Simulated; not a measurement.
# Single-point calculation, with input and output: Rb₃TlF₆

- system: Rb₃TlF₆ (10 atoms in the cell)
- method: DFT r2SCAN, scalar-relativistic, plane waves, PAW, no spin polarisation

The structure derives from a Materials Project entry.

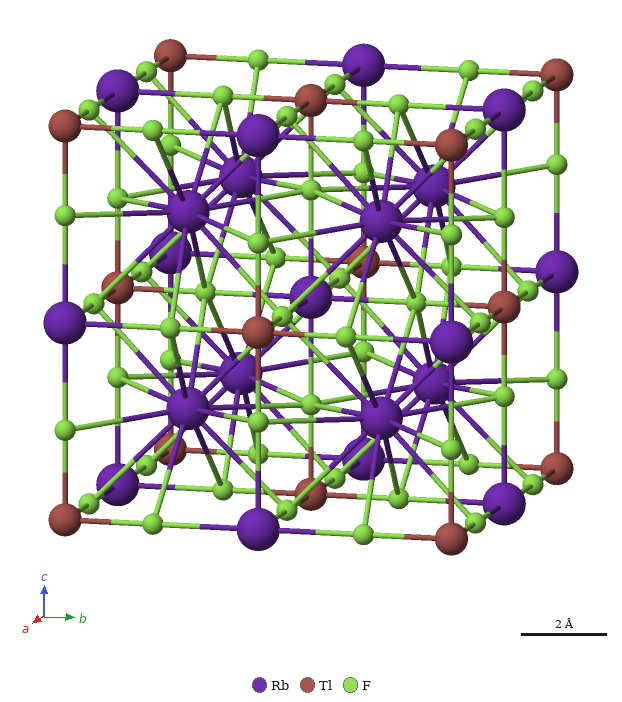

Figure 1. The input geometry (ball-and-stick view of the cell 4 times as large as that of the calculation, set on its symmetry axes, seen slightly off an axis).

## Input
```yaml
crystal:
  lattice:
    - [0.0, 4.75025951, 4.75025951]
    - [4.75025951, 0.0, 4.75025951]
    - [4.75025951, 4.75025951, 0.0]
  atoms:
    - { symbol: Rb, position: [0.75, 0.75, 0.75] }
    - { symbol: Rb, position: [0.25, 0.25, 0.25] }
    - { symbol: Rb, position: [0.5, 0.5, 0.5] }
    - { symbol: Tl, position: [0.0, 0.0, 0.0] }
    - { symbol: F, position: [0.77259982, 0.22740018, 0.22740018] }
    - { symbol: F, position: [0.22740018, 0.22740018, 0.77259982] }
    - { symbol: F, position: [0.22740018, 0.77259982, 0.77259982] }
    - { symbol: F, position: [0.22740018, 0.77259982, 0.22740018] }
    - { symbol: F, position: [0.77259982, 0.22740018, 0.77259982] }
    - { symbol: F, position: [0.77259982, 0.77259982, 0.22740018] }
basis:
  ecutwfc: 500
  fft_grid_basis: typed
kpoints:
  mp_grid: { grid: [6, 6, 6] }
hamiltonian:
  xc: r2scan
scf:
  occupations: { method: gaussian, width: 0.05 }
output:
  forces: true
  stress: true
  eigenvalues: true
  bader: true
  write_density: true
  volumetric_format: npy
  elf: true
```

Machine: 2 threads of AMD EPYC (Zen 3), 192 GiB of memory available, shared host.

Launched with:
```bash
dft run input.yaml --threads 2 --pin off --max-ram 4096MiB --backend cpu --events-out ev --progress --plain --runs-dir out
```

## Log
```
Engine: dft, x86_64-unknown-linux-gnu
Pseudopotentials: kind: paw
Pseudopotential: Rb, paw, valence charge 9, recommended cutoff 500 eV (meta_gga), Rb.paw
Pseudopotential: Tl, paw, valence charge 13, recommended cutoff 500 eV (meta_gga), Tl.paw
Pseudopotential: F, paw, valence charge 7, recommended cutoff 500 eV (meta_gga), F.paw
Functional definition: r2SCAN
  parameter k0 = 0.174
  parameter k1 = 0.065
  parameter a1 = 4.9479
  exchange = r2scan_x(k0 = k0, k1 = k1, a1 = a1)
  correlation = r2scan_c
Crystal: 10 atoms, lattice volume = 214.379 Å³
Basis set: ecut = 500 eV, 5577 PW (Γ), exchange–correlation on 200×200×200 points (64 copies of the dense FFT grid, shifted against one another)
Bands: 51, of which v1, the nominal top of the filled ones, is band 41 counted from 1 (40 counted from 0)
Symmetry: 48 space group operations
Space group: Fm-3m (ITA 225), of the structure as read, at distance tolerance 6.0e-5 Å
k-points: 16 of 216
Non-local potential: Rb, projectors of the file, l = 0: 3, l = 1: 2, l = 2: 2
Non-local potential: Tl, projectors of the file, l = 0: 2, l = 1: 2, l = 2: 2, l = 3: 1
Non-local potential: F, projectors of the file, l = 0: 2, l = 1: 2, l = 2: 1
PAW form: soft (Blöchl's): semilocal exchange-correlation on the pseudo side does not see the compensation charge
PAW frozen core: Rb, regenerated for the run's functional (the file was generated under x = pbe(κ = 0.804, μ = 0.2195149727645171), c = pbe(β = 0.06672455060314922))
PAW frozen core: Tl, regenerated for the run's functional (the file was generated under x = pbe(κ = 0.804, μ = 0.2195149727645171), c = pbe(β = 0.06672455060314922))
PAW frozen core: F, regenerated for the run's functional (the file was generated under x = pbe(κ = 0.804, μ = 0.2195149727645171), c = pbe(β = 0.06672455060314922))
PAW one-centre angular grid: Rb, 302 points (default); XC on 160 Gauss nodes
PAW one-centre angular grid: Tl, 590 points (default); XC on 160 Gauss nodes
PAW one-centre angular grid: F, 302 points (default); XC on 160 Gauss nodes
Initial density: superposition of atomic densities (neutral atoms: chi_scale 0, normalization atom), corrected by the library's trained network
Initial wavefunctions: pseudopotential atomic-orbital guess
Functional: x = r2scan, c = r2scan; τ floored in thin density (d = 2e-4 eV/Å³)
SCF iter   1: F=—  HF=-26159.501339 eV  |F-HF|=—  |Δ(HF+E_count)|=         —  Δρ=8.13e-3  dr2=1.12e-1  dr2_τ=2.15e-1  ethr=1.77e-3  ⟨swp⟩=7.6  Hψ=3809  notcnv=0  defer=17
preconditioner: auto → Resta (q_TF=auto, 2.325 Å⁻¹)  ε∞=2.7  [insulator: Δε(μ)=4.482 eV  Ē_g=17.433 eV  σ=0.050 eV  W_gap=1.00  n_scr=58 (ndim 8)  ℏωp=23.0 eV  f_vac=0.150  D(μ)=0.00/eV (n_scr^D=0)  ε∞_Penn≈2.7]
SCF iter   2: F=—  HF=-26159.660535 eV  |F-HF|=—  |Δ(HF+E_count)|=   1.59e-1  Δρ=3.81e-3  dr2=1.29e-2  dr2_τ=2.53e-3  ethr=1.36e-4  ⟨swp⟩=3.0  Hψ=1729  notcnv=0  defer=63
SCF iter   3: F=—  HF=-26159.660282 eV  |F-HF|=—  |Δ(HF+E_count)|=   2.53e-4  Δρ=1.27e-3  dr2=2.49e-3  dr2_τ=3.05e-4  ethr=1.57e-5  ⟨swp⟩=2.1  Hψ=1295  notcnv=0  defer=63
SCF iter   4: F=—  HF=-26159.659882 eV  |F-HF|=—  |Δ(HF+E_count)|=   4.00e-4  Δρ=2.85e-4  dr2=9.22e-5  dr2_τ=1.96e-5  ethr=3.03e-6  ⟨swp⟩=2.4  Hψ=1194  notcnv=0  defer=63
SCF iter   5: F=—  HF=-26159.659794 eV  |F-HF|=—  |Δ(HF+E_count)|=   8.79e-5  Δρ=5.08e-5  dr2=6.68e-6  dr2_τ=9.62e-7  ethr=1.12e-7  ⟨swp⟩=2.4  Hψ=1179  notcnv=0  defer=63
SCF iter   6: F=—  HF=-26159.659798 eV  |F-HF|=—  |Δ(HF+E_count)|=   4.53e-6  Δρ=9.91e-6  dr2=2.82e-7  dr2_τ=2.23e-8  ethr=8.15e-9  ⟨swp⟩=2.0  Hψ=1327  notcnv=0  defer=63
SCF iter   7: F=-26159.659799 eV  HF=-26159.659799 eV  |F-HF|=9.09e-11  |Δ(HF+E_count)|=   3.42e-7  Δρ=2.71e-6  dr2=1.66e-8  dr2_τ=1.64e-9  ethr=1.22e-10  ⟨swp⟩=11.1  Hψ=4060  notcnv=0
SCF 1 converged in 7 iterations: F = -26159.659799 eV  dr2 = 1.66e-8
  greatest PAW one-centre occupation: 0.980 electrons in one spin orbital (limit 2), on the Tl atom at site 3 (counted from 0), in its partial waves of l = 2
```

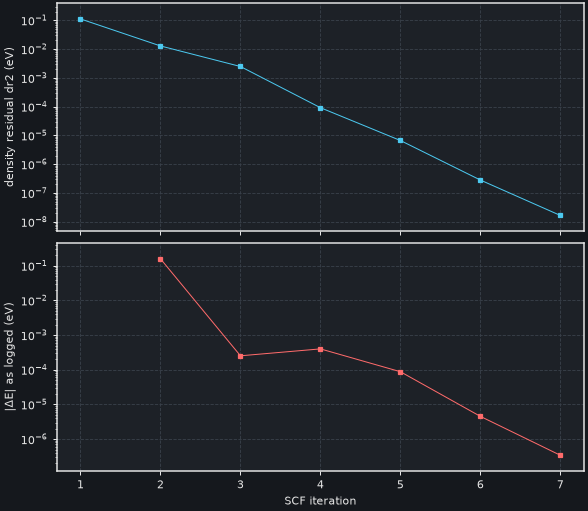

Figure 2. Convergence of the self-consistent field: density residual dr2 and size of the energy change against the SCF iteration. The residual falls at every step.

```
SCF converged after 7 iterations
Free energy (F): -26159.659799 eV
Harris-Foulkes:  -26159.659799 eV  (|F-HF|=9.09e-11)
Internal energy: -26159.659799 eV  (E = F + TS)
E sigma→0 (E₀):  -26159.659799 eV
Fermi energy:    3.353914 eV
--- Per-component energies (eV) ---
  E_band       = -572.057832
  E_kinetic    = 2173.817535
  E_local      = -7129.091568  (includes V_loc(G=0)·N_el)
  E_nonlocal   = 1273.979251
  E_hartree    = 2577.536344
  E_xc         = -1063.929655
  E_vxc        = -1303.061598  (∫ρ·V_xc dr)
  E_paw        = -19329.656726  (= ΣΔE_a)
  E_vpaw       = -831.827091  (= ΣTr[D̂ρ^β])
  E_aug_tail   = 0.006073  (compensation charges beyond the density's cutoff)
  E_vtau       = 89.042998  (kinetic-family band-sum trace: ∫τ·v_τ [+ j·A + Jᵃ·Aᵃ] dr)
  E_ewald      = -4662.731683
  E_core_change = 0.410630  (= ΣΔE_core)
  E_smearing   = -0.000000  (= −TS)
  E_closure    = -0.000000  (closes the sum)
  Σ components = -26159.659799   (vs F -26159.659799, Δ=0.00e0)
--- Forces (eV/Å), atoms counted from 1 ---
  atom   1  Rb    -0.00000000    -0.00000000     0.00000000
  atom   2  Rb    -0.00000000     0.00000000    -0.00000000
  atom   3  Rb     0.00000000    -0.00000000     0.00000000
  atom   4  Tl     0.00000000    -0.00000000    -0.00000000
  atom   5  F     -0.07384845     0.00000000     0.00000000
  atom   6  F     -0.00000000    -0.00000000    -0.07384845
  atom   7  F      0.07384845    -0.00000000     0.00000000
  atom   8  F     -0.00000000    -0.07384845     0.00000000
  atom   9  F      0.00000000     0.07384845    -0.00000000
  atom  10  F      0.00000000    -0.00000000     0.07384845
  max |Σ_I F_I| component: 1.39e-17 eV/Å
--- Stress (GPa, compression-positive) ---
        0.069208       0.000000      -0.000000
        0.000000       0.069208       0.000000
        0.000000       0.000000       0.069208
  P = ⅓ Tr σ = 0.0692 GPa (0.692 kbar)
--- Band table (eV; the first three rows and the last of 16) ---
  k-point 0: bands = ["-23.5412", "-23.5276", "-21.9089", "-19.9688", "-19.8807", "-19.8807", "-19.8563", "-19.8563", "-19.8563", "-7.2277", "-7.2277", "-7.2277", "-7.1589", "-7.1589", "-7.0397", "-7.0397", "-7.0397", "-6.9140", "-6.9140", "-6.9140", "-5.6070", "-5.6070", "-5.6070", "-3.2620", "-0.7345", "-0.7345", "-0.7345", "-0.1855", "-0.1855", "-0.1855", "0.0758", "0.0758", "0.0758", "0.1345", "0.1345", "0.1345", "0.4175", "0.4175", "0.4175", "0.7634", "0.7634", "5.5344", "8.9744", "10.0107", "10.0107", "10.3244", "10.3244", "10.3244", "11.4828", "11.4828", "11.4828"]
  k-point 1: bands = ["-23.5400", "-23.5282", "-21.9075", "-20.0100", "-19.8861", "-19.8861", "-19.8508", "-19.8508", "-19.8176", "-7.2201", "-7.2201", "-7.2015", "-7.1870", "-7.1870", "-7.0356", "-7.0356", "-7.0352", "-6.9269", "-6.9172", "-6.9172", "-5.6442", "-5.5562", "-5.5562", "-3.1563", "-0.8454", "-0.8454", "-0.8370", "-0.1854", "-0.1715", "-0.1715", "0.0521", "0.0521", "0.0586", "0.0903", "0.1027", "0.1027", "0.3985", "0.3985", "0.4019", "0.8900", "0.8900", "5.7165", "8.9345", "10.1097", "10.1097", "10.4394", "10.4607", "10.4607", "11.1954", "11.4549", "11.4549"]
  k-point 2: bands = ["-23.5368", "-23.5301", "-21.9046", "-20.0629", "-19.8937", "-19.8937", "-19.8433", "-19.8433", "-19.7697", "-7.2542", "-7.2542", "-7.1769", "-7.1769", "-7.1290", "-7.0439", "-7.0439", "-7.0368", "-6.9628", "-6.9213", "-6.9213", "-5.7132", "-5.4558", "-5.4558", "-2.9223", "-1.0678", "-1.0477", "-1.0477", "-0.1883", "-0.1369", "-0.1369", "-0.0839", "-0.0131", "-0.0131", "0.0874", "0.0874", "0.1248", "0.3568", "0.3568", "0.3653", "1.0879", "1.0879", "6.1004", "8.9105", "10.3297", "10.3802", "10.3802", "10.7696", "10.7696", "11.1046", "11.3326", "11.3326"]
  k-point 15: bands = ["-23.5338", "-23.5317", "-21.9043", "-20.0723", "-19.8884", "-19.8575", "-19.8574", "-19.8562", "-19.7804", "-7.2225", "-7.1753", "-7.1199", "-7.1186", "-7.1074", "-7.0746", "-7.0539", "-7.0118", "-7.0000", "-6.9559", "-6.9262", "-5.6089", "-5.6051", "-5.5431", "-3.1436", "-1.0712", "-0.8622", "-0.8299", "-0.2709", "-0.1158", "-0.0017", "0.0181", "0.0262", "0.0380", "0.0597", "0.0926", "0.1229", "0.1939", "0.2889", "0.3810", "0.7318", "0.9814", "6.2000", "9.2540", "9.7787", "10.3746", "10.7865", "11.0883", "11.3126", "11.5743", "11.7619", "11.8883"]
--- Bader charges: 10 sites ---
  site symbol  charge [e]  shift [e]
     0     Rb      0.9308     0.0000
     1     Rb      0.9308     0.0000
     2     Rb      0.8983     0.0000
     3     Tl      1.9044     0.0007
     4      F     -0.7774     0.0001
     5      F     -0.7774     0.0001
     6      F     -0.7774     0.0001
     7      F     -0.7774     0.0001
     8      F     -0.7774     0.0001
     9      F     -0.7774     0.0001
  estimated error of the sums over rays = 1.1e-4 e
```

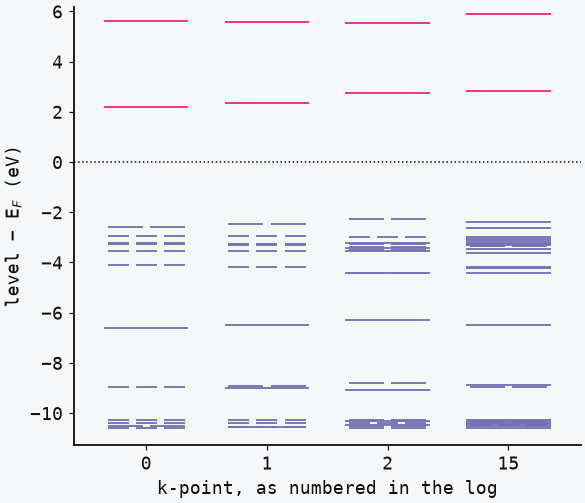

Figure 3. Kohn–Sham levels near the Fermi level (dotted) at the few k-points that the log prints; levels within 0.02 eV of each other stand side by side. Among these points the highest filled and lowest empty levels are 4.45 eV apart; the gap on the full mesh, 4.36 eV, has an edge at a point that isn't printed.

## Summary

- outcome: converged
- space group (tolerance 0.01 Å): Fm-3m (225)
- electrons treated: 82
- free energy: −26159.6598 eV
- Fermi energy: 3.354 eV
- gap on the k-point mesh: 4.36 eV
- pressure: 0.07 GPa
- largest force (length of the vector): 0.074 eV/Å
- wall time: 57 s (CPU time 1.9 min)
- peak memory: 1.1 GiB

Spin–orbit coupling is left out, which matters for Tl.
